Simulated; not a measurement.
## Single-point calculation of TaN

The run: single-point calculation of TaN (P-6m2, 2 atoms in the cell). Method and program: DFT, LDA, all-electron LAPW, scalar-relativistic; levels and slopes on a fine mesh, independent-particle optical spectra, no spin polarisation (unnamed code).

The structure derives from an entry of the Crystallography Open Database. It belongs to a series of runs on one base structure; here: unnamed-code LAPW in place of Elk. Figures and captions count atoms from 1; the log counts them from 0 in places.

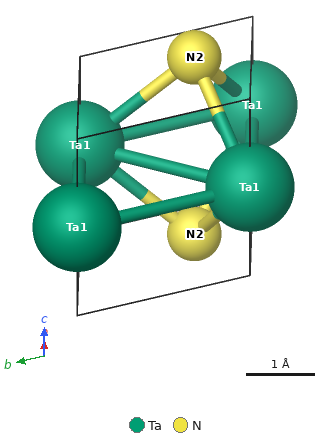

Fig. 1: The input geometry (ball-and-stick view of the cell of the calculation, seen at an oblique angle; atoms are numbered from 1 in the order of the input). Near neighbours in the crystal (not all of them lie inside the picture): Ta has 6 N at 2.23 Å and 8 Ta at 2.88 to 2.94 Å; N has 6 Ta at 2.23 Å.

### Results in brief

- outcome: converged
- space group (tolerance 0.01 Å): P-6m2 (187)
- electrons in bands (core shells apart): 50
- free energy: −425802.4487 eV
- Fermi energy: 25.070 eV
- pressure: −11.49 GPa
- largest force (length of the vector): under 0.001 eV/Å
- hardware: 1 thread of Intel Xeon (Granite Rapids), 64 GiB of memory available, shared host
- wall time: 3.2 min
- peak memory: 0.73 GiB

### Remarks

The program warns: the optical spectrum is taken on partly filled bands. Spin–orbit coupling is left out, which matters for Ta. The cell is under a tension of 11.5 GPa at this level, so it is not at its equilibrium volume.

### Input file
```yaml
crystal:
  lattice:
    - [2.93799999999, 0.0, 0.0]
    - [-1.469, 2.54438263631, 0.0]
    - [0.0, 0.0, 2.883]
  atoms:
    - { symbol: Ta, position: [0.0, 0.0, 0.5] }
    - { symbol: "N", position: [0.666666666667, 0.333333333333, 0.0] }
kpoints:
  mp_grid: { grid: [10, 10, 8] }
scf:
  occupations: { method: fermi_dirac, width: 0.0272 }
hamiltonian:
  xc: lda
  pseudopotentials: { kind: all_electron, lapw: { basis_error: 0.001 } }
output:
  forces: true
  stress: true
  eigenvalues: true
  eigenstates:
    nscf_kmesh: { grid: [20, 20, 16] }
    de_dk: true
    e_range: [-14, 14]
  optics:
    e_range: [0, 30]
    de: 0.2
    sigma: 0.15
    bands: { spectra_wanted_up_to: 30 }
    nscf_kmesh: { grid: [20, 20, 16] }
    drude_damping: 0.19
checkpoint:
  write: ck
  write_wavefunctions: false
```

Command:
```bash
dft run input.yaml --threads 1 --pin off --max-ram 3072MiB --backend cpu --events-out ev --progress --plain --runs-dir out
```

### Output
```
LAPW: plane waves up to 9.580 Å⁻¹, error target 1.0e-3 eV per atom; small_component_spin mean_spin; N in spheres of 0.945 Å, 7 of its electrons in bands, Dirac shells []; Ta in spheres of 1.281 Å, 43 of its electrons in bands, Dirac shells [] (how accurate: hamiltonian.pseudopotentials.lapw.basis_error, Limitations)
Engine: dft, x86_64-unknown-linux-gnu
Pseudopotentials: kind: all_electron
Pseudopotential: Ta, LAPW, valence charge 43, lapw/all_electron/scalar/gaussian/Ta, Koelling and Harmon's equation, gaussian nucleus
Pseudopotential: N, LAPW, valence charge 7, lapw/all_electron/scalar/gaussian/N, Koelling and Harmon's equation, gaussian nucleus
Functional definition: SPW92
  exchange = slater_x
  correlation = pw_c
Crystal: 2 atoms, lattice volume = 21.552 Å³
Basis set: ecut = 349.66059498747825 eV, 315 PW (Γ), exchange–correlation at level 2
Bands: 30, of which v1, the nominal top of the filled ones, is band 25 counted from 1 (24 counted from 0)
Symmetry: 12 space group operations
Space group: P-6m2 (ITA 187), of the structure as read, at distance tolerance 2.8e-5 Å
k-points: 70 of 800 (time reversal used)
Non-local potential: Ta, projectors of the file, none
Non-local potential: N, projectors of the file, none
Initial density: superposition of atomic densities (chi_scale 0.1, normalization cell, long waves kept (reshape's long-wave potential 0.00 eV rms))
Initial wavefunctions: plane waves of lowest kinetic energy (no species holds an atomic orbital)
Functional: x = slater, c = lda
iter 1 solved again at ethr=6.57e-3 eV; its pass at ethr=1.00e-1 eV (dr2=3.29e0 eV) is discarded
SCF iter   1: F=—  HF=-425803.839631 eV  |F-HF|=—  |Δ(HF+E_count)|=         —  Δρ=1.16e-1  dr2=3.28e0  ethr=6.57e-3  ⟨swp⟩=2.0  Hψ=13317  notcnv=0
preconditioner: auto → none  [insulator: Δε(μ)=0.116 eV  Ē_g=22.979 eV  σ=0.027 eV  W_gap=0.69  n_scr=8 (ndim 8)  ℏωp=43.8 eV  f_vac=0.000  D(μ)=0.08/eV (n_scr^D=0)  ε∞_Penn≈4.6]
SCF iter   2: F=—  HF=-425803.355024 eV  |F-HF|=—  |Δ(HF+E_count)|=   4.85e-1  Δρ=7.74e-2  dr2=1.59e0  ethr=6.57e-3  ⟨swp⟩=3.0  Hψ=6368  notcnv=0
iter 3 solved again at ethr=1.11e-4 eV; its pass at ethr=3.17e-3 eV (dr2=5.57e-2 eV) is discarded
SCF iter   3: F=—  HF=-425802.463782 eV  |F-HF|=—  |Δ(HF+E_count)|=   8.91e-1  Δρ=1.78e-2  dr2=5.57e-2  ethr=1.11e-4  ⟨swp⟩=2.0  Hψ=10745  notcnv=0
SCF iter   4: F=—  HF=-425802.453978 eV  |F-HF|=—  |Δ(HF+E_count)|=         —  Δρ=2.63e-3  dr2=2.10e-3  ethr=1.11e-4  ⟨swp⟩=2.0  Hψ=6650  notcnv=0
the basis was enlarged: its passes take 620.2 KiB over the memory plan, 1 of 1 planned eigensolver slots
SCF iter   5: F=—  HF=-425802.449306 eV  |F-HF|=—  |Δ(HF+E_count)|=   4.67e-3  Δρ=1.91e-3  dr2=1.09e-3  ethr=4.20e-6  ⟨swp⟩=2.0  Hψ=6303  notcnv=0
SCF iter   6: F=—  HF=-425802.448716 eV  |F-HF|=—  |Δ(HF+E_count)|=   5.90e-4  Δρ=4.29e-4  dr2=4.48e-5  ethr=2.18e-6  ⟨swp⟩=2.0  Hψ=6303  notcnv=0
SCF iter   7: F=—  HF=-425802.448680 eV  |F-HF|=—  |Δ(HF+E_count)|=   3.68e-5  Δρ=3.67e-5  dr2=1.57e-7  ethr=8.97e-8  ⟨swp⟩=2.3  Hψ=6325  notcnv=0
SCF iter   8: F=—  HF=-425802.448680 eV  |F-HF|=—  |Δ(HF+E_count)|=   7.39e-9  Δρ=4.56e-6  dr2=3.00e-9  ethr=3.14e-10  ⟨swp⟩=2.8  Hψ=6418  notcnv=0
SCF iter   9: F=—  HF=-425802.448680 eV  |F-HF|=—  |Δ(HF+E_count)|=   3.84e-9  Δρ=7.55e-7  dr2=1.48e-10  ethr=7.63e-12 (applied; sched 5.99e-12)  ⟨swp⟩=2.3  Hψ=6332  notcnv=0
SCF iter  10: F=-425802.448680 eV  HF=-425802.448680 eV  |F-HF|=5.82e-11  |Δ(HF+E_count)|=  8.15e-10  Δρ=6.45e-8  dr2=1.06e-12  ethr=7.47e-12 (applied; sched 1.00e-12)  ⟨swp⟩=2.0  Hψ=6303  notcnv=0
SCF 1 converged in 10 iterations: F = -425802.448680 eV  dr2 = 1.06e-12
```

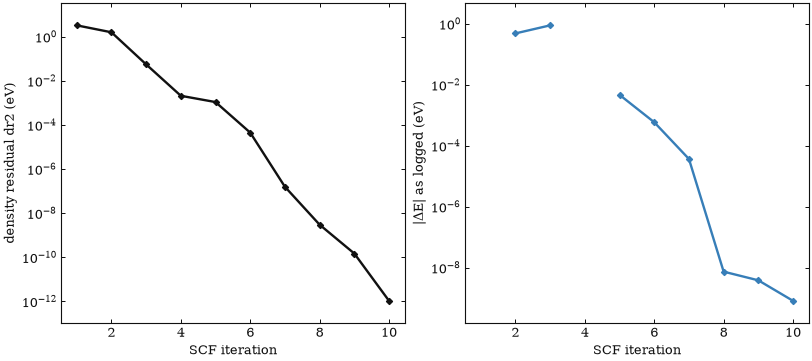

Fig. 2: Convergence of the self-consistent field: density residual dr2 and size of the energy change against the SCF iteration. The residual falls at every step.

```
NSCF: frozen V_eff on 396 k-points
the basis was enlarged: its passes take 20.6 MiB over the memory plan, 1 of 1 planned eigensolver slots
NSCF: frozen V_eff on 396 k-points
SCF converged after 10 iterations
Free energy (F): -425802.448680 eV
Harris-Foulkes:  -425802.448680 eV  (|F-HF|=5.82e-11)
Internal energy: -425802.448512 eV  (E = F + TS)
E sigma→0 (E₀):  -425802.448596 eV
Entropy (-TS):   -0.000168 eV (-0.084 meV/atom)
Fermi energy:    25.069721 eV
--- Per-component energies (eV) ---
  E_band       = -4729.518549
  E_kinetic    = 475002.631604
  E_xc         = -8550.258304
  E_electrostatic = -892254.821812  (all electrons and nuclei)
  E_smearing   = -0.000168  (= −TS)
  E_closure    = 0.000000  (closes the sum)
  E_atoms      = -425779.748575  (free atoms, spherical and without spin; not in F)
  Σ components = -425802.448680   (vs F -425802.448680, Δ=0.00e0)
  Basis errors (estimates in eV, not in F): energy 3.4e-4 per atom: plane waves 3.0e-4 (1.7e-4 summed), levels above the bands 2.0e-147, relativity 1.0e-8, radial functions 3.7e-5, core shells 4.3e-7; eigenvalues (radial functions only) 5.8e-6; not estimated: angular momenta, meshes, grids; target (lapw.basis_error) 1.0e-3; muffin-tin radii N 0.945 Å, Ta 1.281 Å
--- Forces (eV/Å), atoms counted from 1 ---
  atom   1  Ta     0.00000000     0.00000000     0.00000000
  atom   2  N     -0.00000000    -0.00000000     0.00000000
  max |Σ_I F_I| component: 1.85e-17 eV/Å
--- Stress (GPa, compression-positive) ---
      -11.013433      -0.000000       0.000000
       -0.000000     -11.013433       0.000000
        0.000000       0.000000     -12.450531
  P = ⅓ Tr σ = -11.4925 GPa (-114.925 kbar)
--- Band table (eV; the first three rows and the last of 70) ---
  k-point 0: bands = ["-369.7019", "-369.6856", "-369.6856", "-349.2236", "-191.7926", "-191.7926", "-191.7622", "-191.7606", "-191.7606", "-43.3338", "-9.6745", "-9.4217", "-9.4217", "4.8825", "4.8978", "4.8978", "4.9058", "4.9058", "4.9214", "4.9884", "7.5540", "20.5209", "20.5209", "20.8811", "22.1824", "27.3886", "28.6304", "28.6304", "29.0056", "29.0056"]
  k-point 1: bands = ["-369.7019", "-369.6856", "-369.6856", "-349.2236", "-191.7926", "-191.7926", "-191.7622", "-191.7606", "-191.7606", "-43.3264", "-9.8198", "-9.4097", "-9.4097", "4.8866", "4.8948", "4.8948", "4.9108", "4.9108", "4.9130", "4.9884", "7.8724", "19.8740", "20.6477", "20.6477", "23.0284", "27.2023", "27.2023", "27.9201", "29.8579", "29.8579"]
  k-point 2: bands = ["-369.7019", "-369.6856", "-369.6856", "-349.2236", "-191.7926", "-191.7926", "-191.7622", "-191.7606", "-191.7606", "-43.3085", "-10.1566", "-9.3806", "-9.3806", "4.8883", "4.8883", "4.8895", "4.8980", "4.9224", "4.9224", "4.9885", "8.7069", "18.1265", "20.9575", "20.9575", "24.7349", "25.8266", "25.8266", "29.1498", "29.6698", "29.6698"]
  k-point 69: bands = ["-369.7019", "-369.6856", "-369.6856", "-349.2236", "-191.7926", "-191.7926", "-191.7621", "-191.7606", "-191.7606", "-43.2006", "-10.3129", "-10.0909", "-9.8976", "4.8548", "4.8982", "4.9047", "4.9155", "4.9220", "4.9271", "4.9657", "9.6551", "16.9640", "18.4970", "21.1680", "24.6177", "29.4705", "30.1978", "31.6345", "32.5118", "34.4703"]
--- Fermi surface from the table of eigenstates, both spin states counted (twice the sheets' area in a run without spin) ---
  How far the three rows differ hints at the mesh's error and does not bound it.
  reading                E - E_F (eV)   area (Å⁻²)  resistivity times mean free path along x, y, z (Ω·m²), under one mean free path over the surface
  by tetrahedra               -0.0373        1.030  2.7199e-14  2.7199e-14  3.6293e-14
  by the states' slopes       -0.0167        2.147  1.1401e-14  1.1401e-14  2.8335e-14
  on every second point  not read: on its mesh, or on one of the eight of every second point, the electrons fill whole bands (an insulator's do; a metal wants a denser output.eigenstates.nscf_kmesh)
```
